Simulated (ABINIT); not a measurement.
# BeTe: electron–phonon self-energy of the band edges in ABINIT

How far do phonons shift the band edges of BeTe, and how fast does the sum over wavevectors converge?

Calculated with ABINIT 10.8.3; DFT LDA, scalar-relativistic, plane waves, PseudoDojo norm-conserving pseudopotentials.

## (1) The structure

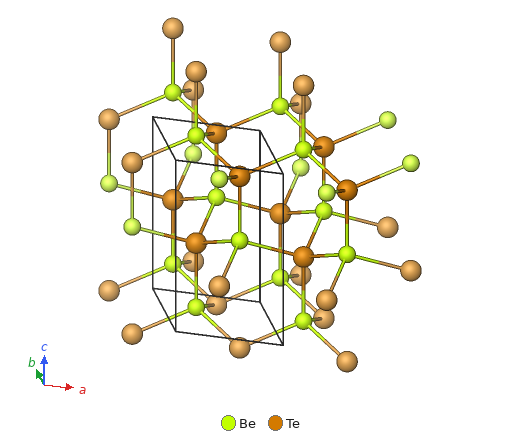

The starting structure, seen from a free direction (beryllium green, tellurium orange). 2×2×1 cells are drawn. Some periodic images of atoms are drawn too.

As a file:

```cif
data_structure
_symmetry_space_group_name_H-M 'P6_3mc'
_symmetry_Int_Tables_number 186
_cell_length_a 3.9966
_cell_length_b 3.9966
_cell_length_c 6.5868
_cell_angle_alpha 90.000
_cell_angle_beta 90.000
_cell_angle_gamma 120.000
_cell_volume 91.12
loop_
_atom_site_label
_atom_site_type_symbol
_atom_site_symmetry_multiplicity
_atom_site_Wyckoff_symbol
_atom_site_fract_x
_atom_site_fract_y
_atom_site_fract_z
_atom_site_occupancy
Be1 Be 2 b 0.66667 0.33333 0.50043 1
Te1 Te 2 b 0.66667 0.33333 0.87457 1
```

## (2) Relaxing the structure

Band edges move by tens of meV for each per cent of volume, so cell and ions are relaxed before anything is read from the bands.

Input file relax.abi:

```
# relaxation
ionmov 2
optcell 2
ecutsm 0.5
dilatmx 1.08
ntime 40
tolmxf 2.0d-06
tolvrs 1.0d-14
prtwf 0
prtden 0
chksymtnons 0

# basis, mesh and filling
ecut 44.0
ngkpt 6 6 4
nshiftk 1
shiftk 0.0 0.0 0.0
istwfk *1
occopt 1
nband 20
nstep 100
diemac 9.0
prtebands 0
prtgsr 0

# cell and atoms
acell 3*1.0 Angstrom
rprim 
    3.99663755 0.0 0.0
    -1.99831878 3.46118965 0.0
    0.0 0.0 6.586771
ntypat 2
znucl 4 52
natom 4
typat 1 1 2 2
xred 
    0.66666667 0.33333333 0.500433
    0.33333333 0.66666667 0.000433
    0.66666667 0.33333333 0.874568
    0.33333333 0.66666667 0.374568
pp_dirpath "./pseudo"
pseudos "Be.upf, Te.upf"
```

Command:

```
$ OMP_NUM_THREADS=1 mpirun -n 8 abinit relax.abi > relax.log
```

Numbers of over 12 decimals in the logs are rounded to 6 here.

The log of the run:

```text
- input  file    -> relax.abi
- output file    -> relax.abo
- root for input  files -> relaxi
- root for output files -> relaxo

 Symmetries : space group P6_3 m c (#186); Bravais hP (primitive hexag.)
================================================================================
 Values of the parameters that define the memory need of the present run
     intxc =       0    ionmov =       2      iscf =       7    lmnmax =       6
[...]
xangst      1.9575353502E+00  1.1301835630E+00  3.2363305070E+00
[...]
xcart      3.6992056937E+00  2.1357374060E+00  6.1157783112E+00
[...]
xred      6.6666666667E-01  3.3333333333E-01  5.0072413296E-01
[...]
6.6666666667E-01  3.3333333333E-01  8.7427686704E-01
                       3.3333333333E-01  6.6666666667E-01  3.7427686704E-01
            znucl        4.00000   52.00000

================================================================================
[key lines of the parts left out:]
pressure_GPa:  -7.6526E-05
Total energy (etotal) [Ha]= -2.36976364818135E+02
```

Run time: 4.5 min. Hardware: 8 MPI ranks of Arm Neoverse V2, shared host; peak memory 0.13 GiB.

Relaxation path:

| step | energy less that of the first step (eV) | largest force (eV/Å) | volume (Å³) |
| --- | --- | --- | --- |
| 1 | 0.0000 | 0.0046 | 91.12 |
| 2 | -0.0184 | 0.0063 | 90.17 |
| 3 | -0.0589 | 0.0143 | 85.47 |
| 4 | -0.0592 | 0.0123 | 85.82 |
| 5 | -0.0592 | 0.0111 | 85.80 |
| 6 | -0.0592 | 0.0015 | 85.77 |
| 7 | -0.0593 | 0.0010 | 85.78 |
| 8 | -0.0593 | 0.0013 | 85.79 |
| 9 | -0.0593 | 0.0009 | 85.80 |
| 10 | -0.0593 | 0.0002 | 85.80 |
| 11 | -0.0593 | 0.0000 | 85.80 |
| 12 | -0.0593 | 0.0000 | 85.80 |

| conventional cell, symmetrised | before | after | change |
| --- | --- | --- | --- |
| a (Å) | 3.997 | 3.915 | -2.0 % |
| b (Å) | 3.997 | 3.915 | -2.0 % |
| c (Å) | 6.587 | 6.463 | -1.9 % |
| volume (Å³/atom) | 22.78 | 21.45 | -5.8 % |

Numbers from this step:

```
free energy     : -6448.4554 eV
volume per atom : 21.45 Å³
pressure        : -7.65e-5 GPa
```

The cell shrank by 5.8 % in volume.

## (3) Ground state

The ground state, with its potential written out for the Sternheimer part of the self-energy.

Input file gs.abi:

```
# ground state
tolvrs 1.0d-16
prtden 1
prtwf 1

# basis, mesh and filling
ecut 44.0
ngkpt 6 6 4
nshiftk 1
shiftk 0.0 0.0 0.0
istwfk *1
occopt 1
nband 20
nstep 100
diemac 9.0
prtebands 0
prtgsr 0

# cell and atoms
acell 3*1.0 Angstrom
rprim 
    3.915070707 0.0 0.0
    -1.957535356 3.390550689 0.0
    0.0 0.0 6.463300441
ntypat 2
znucl 4 52
natom 4
typat 1 1 2 2
xred 
    0.6666666667 0.3333333333 0.500724133
    0.3333333333 0.6666666667 0.000724133
    0.6666666667 0.3333333333 0.874276867
    0.3333333333 0.6666666667 0.374276867
pp_dirpath "./pseudo"
pseudos "Be.upf, Te.upf"

prtpot 1
```

Command:

```
$ OMP_NUM_THREADS=1 mpirun -n 8 abinit gs.abi > gs.log
```

The log of the run:

```text
- input  file    -> gs.abi
- output file    -> gs.abo
- root for input  files -> gsi
- root for output files -> gso

 Symmetries : space group P6_3 m c (#186); Bravais hP (primitive hexag.)
================================================================================
 Values of the parameters that define the memory need of the present run
     intxc =       0    ionmov =       0      iscf =       7    lmnmax =       6
     lnmax =       6     mgfft =      75  mpssoang =       3    mqgrid =    3648
[...]
xangst      1.9575353527E+00  1.1301835630E+00  3.2363305096E+00
[...]
xcart      3.6992056983E+00  2.1357374061E+00  6.1157783161E+00
[...]
xred      6.6666666667E-01  3.3333333333E-01  5.0072413300E-01
[...]
6.6666666667E-01  3.3333333333E-01  8.7427686700E-01
                       3.3333333333E-01  6.6666666667E-01  3.7427686700E-01
            znucl        4.00000   52.00000

================================================================================
[key lines of the parts left out:]
pressure_GPa:  -1.6859E-02
```

Wall time 20 s (8 MPI ranks); peak memory 0.11 GiB; 2.7 min of CPU time.

Numbers from this step:

```
free energy : -6448.4555 eV
pressure    : -0.01686 GPa
```

The run ends at a pressure of -0.02 GPa.

## (4) Linear response on the coarse mesh

Phonons and first-order potentials on the 3×3×2 mesh, with the field response for the long-range dipole terms.

Input file dfpt.abi:

```
ndtset 7

# common to the responses
getwfk_filepath "gso_WFK"
nqpt 1
kptopt 3
rfphon 1
rfatpol 1 4
rfdir 1 1 1
tolvrs 1.0d-08
prtpot 1
prtwf 0
prepgkk 0

# d/dk
qpt1 0.0 0.0 0.0
kptopt1 2
rfphon1 0
rfelfd1 2
iscf1 -3
tolvrs1 0.0
tolwfr1 1.0d-18
prtwf1 1
prtpot1 0

# zone centre: displacements and field
qpt2 0.0 0.0 0.0
kptopt2 2
rfelfd2 3
getddk2 1

# the other wavevectors
qpt3 0.3333333333 0.0 0.0
qpt4 0.3333333333 0.3333333333 0.0
qpt5 0.0 0.0 0.5
qpt6 0.3333333333 0.0 0.5
qpt7 0.3333333333 0.3333333333 0.5
getwfq_filepath3 "gso_WFK"
getwfq_filepath4 "gso_WFK"
getwfq_filepath5 "gso_WFK"
getwfq_filepath6 "gso_WFK"
getwfq_filepath7 "gso_WFK"

# basis, mesh and filling
ecut 44.0
ngkpt 6 6 4
nshiftk 1
shiftk 0.0 0.0 0.0
istwfk *1
occopt 1
nband 20
nstep 100
diemac 9.0
prtebands 0
prtgsr 0

# cell and atoms
acell 3*1.0 Angstrom
rprim 
    3.915070707 0.0 0.0
    -1.957535356 3.390550689 0.0
    0.0 0.0 6.463300441
ntypat 2
znucl 4 52
natom 4
typat 1 1 2 2
xred 
    0.6666666667 0.3333333333 0.500724133
    0.3333333333 0.6666666667 0.000724133
    0.6666666667 0.3333333333 0.874276867
    0.3333333333 0.6666666667 0.374276867
pp_dirpath "./pseudo"
pseudos "Be.upf, Te.upf"
```

Command:

```
$ OMP_NUM_THREADS=1 mpirun -n 8 abinit dfpt.abi > dfpt.log
```

The log of the run:

```text
- input  file    -> dfpt.abi
- output file    -> dfpt.abo
- root for input  files -> dfpti
- root for output files -> dfpto

 DATASET    1 : space group P6_3 m c (#186); Bravais hP (primitive hexag.)
================================================================================
 Values of the parameters that define the memory need for DATASET  1 (RF).
     intxc =       0      iscf =      -3    lmnmax =       6     lnmax =       6
     mgfft =      75  mpssoang =       3    mqgrid =    3648     natom =       4
[...]
[...]
                       outvars : Printing only first  50 k-points.
           xangst      1.9575353527E+00  1.1301835630E+00  3.2363305096E+00
[...]
xcart      3.6992056983E+00  2.1357374061E+00  6.1157783161E+00
[...]
xred      6.6666666667E-01  3.3333333333E-01  5.0072413300E-01
[...]
6.6666666667E-01  3.3333333333E-01  8.7427686700E-01
                       3.3333333333E-01  6.6666666667E-01  3.7427686700E-01
            znucl        4.00000   52.00000

================================================================================
```

It took 35 min on 8 MPI ranks; peak memory 0.32 GiB; 4.6 h of CPU time.

ε∞:

```
7.81 0.00 0.00
0.00 7.81 0.00
0.00 0.00 7.54
```

The principal values of the ε∞ are 7.54, 7.81 and 7.81.

## (5) Bands for the sum, k-mesh 3×3×2

The sum over wavevectors needs wavefunctions at k + q, with a few empty bands.

Input file nscf3_30.abi:

```
# bands on the mesh of the sum
iscf -2
getden_filepath "gso_DEN"
tolwfr 1.0d-16
nbdbuf 4
prtwf 1

# basis, mesh and filling
ecut 44.0
ngkpt 3 3 2
nshiftk 1
shiftk 0.0 0.0 0.0
istwfk *1
occopt 1
nband 34
nstep 100
diemac 9.0
prtebands 0
prtgsr 0

# cell and atoms
acell 3*1.0 Angstrom
rprim 
    3.915070707 0.0 0.0
    -1.957535356 3.390550689 0.0
    0.0 0.0 6.463300441
ntypat 2
znucl 4 52
natom 4
typat 1 1 2 2
xred 
    0.6666666667 0.3333333333 0.500724133
    0.3333333333 0.6666666667 0.000724133
    0.6666666667 0.3333333333 0.874276867
    0.3333333333 0.6666666667 0.374276867
pp_dirpath "./pseudo"
pseudos "Be.upf, Te.upf"
```

Command:

```
$ OMP_NUM_THREADS=1 mpirun -n 8 abinit nscf3_30.abi > nscf3_30.log
```

The log of the run:

```text
- input  file    -> nscf3_30.abi
- output file    -> nscf3_30.abo
- root for input  files -> nscf3_30i
- root for output files -> nscf3_30o

 Symmetries : space group P6_3 m c (#186); Bravais hP (primitive hexag.)
================================================================================
 Values of the parameters that define the memory need of the present run
     intxc =       0    ionmov =       0      iscf =      -2    lmnmax =       6
     lnmax =       6     mgfft =      75  mpssoang =       3    mqgrid =    3648
[...]
typat      1  1  2  2
              wtk        0.05556    0.33333    0.11111    0.05556    0.33333    0.11111
           xangst      1.9575353527E+00  1.1301835630E+00  3.2363305096E+00
[...]
xcart      3.6992056983E+00  2.1357374061E+00  6.1157783161E+00
[...]
xred      6.6666666667E-01  3.3333333333E-01  5.0072413300E-01
[...]
6.6666666667E-01  3.3333333333E-01  8.7427686700E-01
                       3.3333333333E-01  6.6666666667E-01  3.7427686700E-01
            znucl        4.00000   52.00000

================================================================================
```

It took 7.7 s on 8 MPI ranks; peak memory 0.08 GiB; 61 s of CPU time.

Numbers from this step:

```
gap on the mesh of this run : 2.084 eV
```

## (6) The electron–phonon self-energy, k-mesh 3×3×2, fine mesh 3×3×2

The Fan–Migdal and Debye–Waller terms at the band edges. High empty bands enter by the Sternheimer equation, and the divergence of polar coupling at the zone centre is integrated analytically.

Input file eph_q3.abi:

```
# electron-phonon self-energy
optdriver 7
eph_task 4
getddb_filepath "merged_DDB"
getdvdb_filepath "merged_DVDB"
getwfk_filepath "nscf3_30o_WFK"
getpot_filepath "gso_POT"
ddb_ngqpt 3 3 2
eph_ngqpt_fine 3 3 2
eph_stern 1
eph_intmeth 1
zcut 0.01 eV
tmesh 0.0 100.0 9
gw_qprange 0
symsigma 1
eph_frohl_ntheta 12
nfreqsp 241
freqspmax 2.4 eV
prtphdos 0
mixprec 1
boxcutmin 1.1
tolwfr 1.0d-14

# basis, mesh and filling
ecut 44.0
ngkpt 3 3 2
nshiftk 1
shiftk 0.0 0.0 0.0
istwfk *1
occopt 1
nband 30
nstep 100
diemac 9.0
prtebands 0
prtgsr 0

# cell and atoms
acell 3*1.0 Angstrom
rprim 
    3.915070707 0.0 0.0
    -1.957535356 3.390550689 0.0
    0.0 0.0 6.463300441
ntypat 2
znucl 4 52
natom 4
typat 1 1 2 2
xred 
    0.6666666667 0.3333333333 0.500724133
    0.3333333333 0.6666666667 0.000724133
    0.6666666667 0.3333333333 0.874276867
    0.3333333333 0.6666666667 0.374276867
pp_dirpath "./pseudo"
pseudos "Be.upf, Te.upf"
```

Input file mrgddb.in:

```
merged_DDB
merged
6
dfpto_DS2_DDB
dfpto_DS3_DDB
dfpto_DS4_DDB
dfpto_DS5_DDB
dfpto_DS6_DDB
dfpto_DS7_DDB
```

Input file mrgdv.in:

```
merged_DVDB
merged
28
dfpto_DS2_POT1
dfpto_DS2_POT3
dfpto_DS2_POT7
dfpto_DS2_POT9
dfpto_DS3_POT1
dfpto_DS3_POT2
dfpto_DS3_POT3
dfpto_DS3_POT7
dfpto_DS3_POT8
dfpto_DS3_POT9
dfpto_DS4_POT1
dfpto_DS4_POT3
dfpto_DS4_POT7
dfpto_DS4_POT9
dfpto_DS5_POT1
dfpto_DS5_POT3
dfpto_DS5_POT7
dfpto_DS5_POT9
dfpto_DS6_POT1
dfpto_DS6_POT2
dfpto_DS6_POT3
dfpto_DS6_POT7
dfpto_DS6_POT8
dfpto_DS6_POT9
dfpto_DS7_POT1
dfpto_DS7_POT3
dfpto_DS7_POT7
dfpto_DS7_POT9
```

Command:

```
$ OMP_NUM_THREADS=1 mpirun -n 8 abinit eph_q3.abi > eph_q3.log
```

The log of the run:

```text
- input  file    -> eph_q3.abi
- output file    -> eph_q3.abo
- root for input  files -> eph_q3i
- root for output files -> eph_q3o

 Symmetries : space group P6_3 m c (#186); Bravais hP (primitive hexag.)
================================================================================
 Values of the parameters that define the memory need of the present run
     intxc =       0    ionmov =       0      iscf =       7    lmnmax =       6
     lnmax =       6     mgfft =      45  mpssoang =       3    mqgrid =    3648
[...]
typat      1  1  2  2
           xangst      1.9575353527E+00  1.1301835630E+00  3.2363305096E+00
[...]
xcart      3.6992056983E+00  2.1357374061E+00  6.1157783161E+00
[...]
xred      6.6666666667E-01  3.3333333333E-01  5.0072413300E-01
[...]
6.6666666667E-01  3.3333333333E-01  8.7427686700E-01
                       3.3333333333E-01  6.6666666667E-01  3.7427686700E-01
             zcut      3.67493222E-04 Hartree
            znucl        4.00000   52.00000

================================================================================
```

It took 7.4 s on 8 MPI ranks; peak memory 0.12 GiB; 58 s of CPU time.

Bands 1 to 20 are filled; E_QP and Z are left blank where the level sits near a pole and the linearised equation fails. Self energy, by row:

| T (K) | k1 | k2 | k3 | band | E_KS (eV) | E_QP (eV) | E_QP - E_KS (eV) | Re Sigma(E_KS) (eV) | Im Sigma(E_KS) (eV) | Z | Fan-Migdal (eV) | Debye-Waller (eV) |
| --- | --- | --- | --- | --- | --- | --- | --- | --- | --- | --- | --- | --- |
| 0 | 0 | 0 | 0 | 19 | 4.488 | 4.517 | 0.028 | 0.042 | 0 | 0.675 | 0.016 | 0.026 |
| 0 | 0 | 0 | 0 | 20 | 4.488 | 4.517 | 0.028 | 0.042 | 0 | 0.675 | 0.016 | 0.026 |
| 0 | 0 | 0 | 0 | 21 | 7.341 | 7.307 | -0.034 | -0.039 | -0.001 | 0.862 | -1.427 | 1.388 |
| 300 | 0 | 0 | 0 | 19 | 4.488 | 4.525 | 0.037 | 0.052 | -0.001 | 0.703 | -0.195 | 0.247 |
| 300 | 0 | 0 | 0 | 20 | 4.488 | 4.525 | 0.037 | 0.052 | -0.001 | 0.703 | -0.195 | 0.247 |
| 300 | 0 | 0 | 0 | 21 | 7.341 | 7.296 | -0.045 | -0.056 | -0.002 | 0.8 | -3.348 | 3.292 |
| 600 | 0 | 0 | 0 | 19 | 4.488 | 4.535 | 0.046 | 0.074 | -0.001 | 0.629 | -0.432 | 0.506 |
| 600 | 0 | 0 | 0 | 20 | 4.488 | 4.535 | 0.046 | 0.074 | -0.001 | 0.629 | -0.432 | 0.506 |
| 600 | 0 | 0 | 0 | 21 | 7.341 | 7.28 | -0.06 | -0.085 | -0.004 | 0.708 | -6.127 | 6.042 |
| 0 | 0.3333 | 0.3333 | 0 | 20 | 1.387 | 1.402 | 0.015 | 0.021 | -0.005 | 0.704 | 0.031 | -0.01 |
| 0 | 0.3333 | 0.3333 | 0 | 21 | 6.573 | 6.519 | -0.054 | -0.078 | -0.003 | 0.688 | -0.264 | 0.186 |
| 300 | 0.3333 | 0.3333 | 0 | 20 | 1.387 | - | - | 0.036 | -0.017 | - | -0.061 | 0.098 |
| 300 | 0.3333 | 0.3333 | 0 | 21 | 6.573 | 6.514 | -0.059 | -0.101 | -0.007 | 0.583 | -1.112 | 1.011 |
| 600 | 0.3333 | 0.3333 | 0 | 20 | 1.387 | - | - | 0.055 | -0.036 | - | -0.159 | 0.214 |
| 600 | 0.3333 | 0.3333 | 0 | 21 | 6.573 | - | - | -0.151 | -0.012 | - | -2.169 | 2.018 |

Non-adiabatic Allen-Heine-Cardona theory, fixed cell. Shift of the fundamental gap, on the mass shell against temperature:

| temperature (K) | shift of the fundamental gap, on the mass shell (meV) |
| --- | --- |
| 0 | -120 |
| 100 | -123 |
| 200 | -135 |
| 300 | -153 |
| 400 | -175 |
| 500 | -200 |
| 600 | -225 |
| 700 | -252 |
| 800 | -279 |

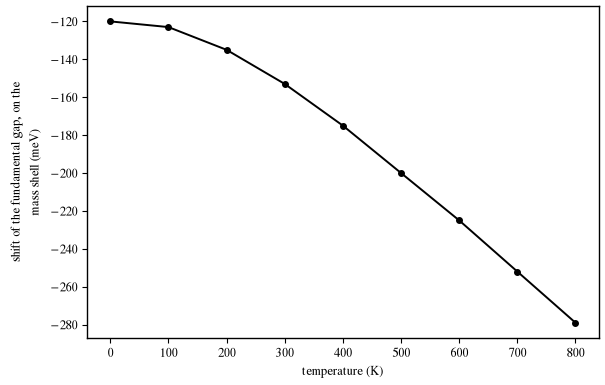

Shift of the fundamental gap, on the mass shell, plotted against temperature.

## (7) Self-energy, k-mesh 6×6×4, fine mesh 6×6×4

A denser mesh for the sum, with the potentials interpolated from the coarse one.

eph_q6.abi, as its differences from eph_q3.abi of step 6:

```diff
@@ -5,6 +5,6 @@
 getdvdb_filepath "merged_DVDB"
-getwfk_filepath "nscf3_30o_WFK"
+getwfk_filepath "nscf6_30o_WFK"
 getpot_filepath "gso_POT"
 ddb_ngqpt 3 3 2
-eph_ngqpt_fine 3 3 2
+eph_ngqpt_fine 6 6 4
 eph_stern 1
@@ -25,3 +25,3 @@
 ecut 44.0
-ngkpt 3 3 2
+ngkpt 6 6 4
 nshiftk 1
```

Command:

```
$ OMP_NUM_THREADS=1 mpirun -n 8 abinit eph_q6.abi > eph_q6.log
```

The log of the run:

```text
- input  file    -> eph_q6.abi
- output file    -> eph_q6.abo
- root for input  files -> eph_q6i
- root for output files -> eph_q6o

 Symmetries : space group P6_3 m c (#186); Bravais hP (primitive hexag.)
================================================================================
 Values of the parameters that define the memory need of the present run
     intxc =       0    ionmov =       0      iscf =       7    lmnmax =       6
     lnmax =       6     mgfft =      45  mpssoang =       3    mqgrid =    3648
[...]
typat      1  1  2  2
           xangst      1.9575353527E+00  1.1301835630E+00  3.2363305096E+00
[...]
xcart      3.6992056983E+00  2.1357374061E+00  6.1157783161E+00
[...]
xred      6.6666666667E-01  3.3333333333E-01  5.0072413300E-01
[...]
6.6666666667E-01  3.3333333333E-01  8.7427686700E-01
                       3.3333333333E-01  6.6666666667E-01  3.7427686700E-01
             zcut      3.67493222E-04 Hartree
            znucl        4.00000   52.00000

================================================================================
```

Elapsed: 18 s, on 8 MPI ranks; peak memory 0.15 GiB.

Bands 1 to 20 are filled; E_QP and Z are left blank where the level sits near a pole and the linearised equation fails. Self energy, by row:

| T (K) | k1 | k2 | k3 | band | E_KS (eV) | E_QP (eV) | E_QP - E_KS (eV) | Re Sigma(E_KS) (eV) | Im Sigma(E_KS) (eV) | Z | Fan-Migdal (eV) | Debye-Waller (eV) |
| --- | --- | --- | --- | --- | --- | --- | --- | --- | --- | --- | --- | --- |
| 0 | 0 | 0 | 0 | 19 | 4.488 | 4.52 | 0.031 | 0.034 | 0 | 0.91 | 0.006 | 0.028 |
| 0 | 0 | 0 | 0 | 20 | 4.488 | 4.52 | 0.031 | 0.034 | 0 | 0.91 | 0.006 | 0.028 |
| 0 | 0 | 0 | 0 | 21 | 7.341 | - | - | -0.135 | -0.054 | - | -1.547 | 1.412 |
| 300 | 0 | 0 | 0 | 19 | 4.488 | 4.545 | 0.056 | 0.064 | -0.001 | 0.876 | -0.209 | 0.274 |
| 300 | 0 | 0 | 0 | 20 | 4.488 | 4.545 | 0.056 | 0.064 | -0.001 | 0.876 | -0.209 | 0.274 |
| 300 | 0 | 0 | 0 | 21 | 7.341 | - | - | -0.24 | -0.241 | - | -3.767 | 3.527 |
| 600 | 0 | 0 | 0 | 19 | 4.488 | 4.577 | 0.089 | 0.11 | -0.002 | 0.806 | -0.449 | 0.559 |
| 600 | 0 | 0 | 0 | 20 | 4.488 | 4.577 | 0.089 | 0.11 | -0.002 | 0.806 | -0.449 | 0.559 |
| 600 | 0 | 0 | 0 | 21 | 7.341 | - | - | -0.39 | -0.466 | - | -6.9 | 6.511 |
| 0 | 0.3333 | 0.3333 | 0 | 20 | 1.387 | 1.403 | 0.017 | 0.025 | -0.005 | 0.675 | 0.033 | -0.008 |
| 0 | 0.3333 | 0.3333 | 0 | 21 | 6.573 | 6.515 | -0.058 | -0.067 | -0.001 | 0.866 | -0.265 | 0.198 |
| 300 | 0.3333 | 0.3333 | 0 | 20 | 1.387 | - | - | 0.084 | -0.029 | - | -0.031 | 0.115 |
| 300 | 0.3333 | 0.3333 | 0 | 21 | 6.573 | 6.487 | -0.086 | -0.116 | -0.005 | 0.741 | -1.243 | 1.126 |
| 600 | 0.3333 | 0.3333 | 0 | 20 | 1.387 | - | - | 0.156 | -0.064 | - | -0.092 | 0.248 |
| 600 | 0.3333 | 0.3333 | 0 | 21 | 6.573 | 6.455 | -0.118 | -0.197 | -0.009 | 0.596 | -2.445 | 2.248 |

Non-adiabatic Allen-Heine-Cardona theory, fixed cell. Table of shift of the fundamental gap, on the mass shell by temperature:

| temperature (K) | shift of the fundamental gap, on the mass shell (meV) |
| --- | --- |
| 0 | -101 |
| 100 | -115 |
| 200 | -144 |
| 300 | -180 |
| 400 | -221 |
| 500 | -263 |
| 600 | -307 |
| 700 | -352 |
| 800 | -396 |

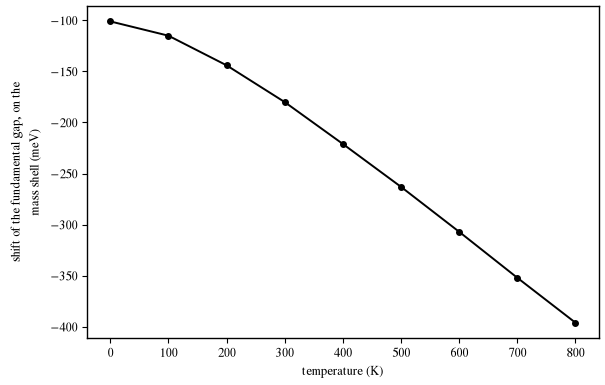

Shift of the fundamental gap, on the mass shell, plotted against temperature.

On the mass shell the zero-point shift moves by +19 meV from the mesh before.

(Part 1 of 3 ends here.)

[Launcher and loader lines and one remark on files are left out of these logs.]

[Logs are printed without paths, hosts, clocks, repeated set-up lines and the standing remarks that a program may print on its own settings, such as how far it seeks lower states.]

[Hosts, paths, dates, database ids (printed as entryN), source tags and the programs' standing remarks are cut or masked in the printed files.]
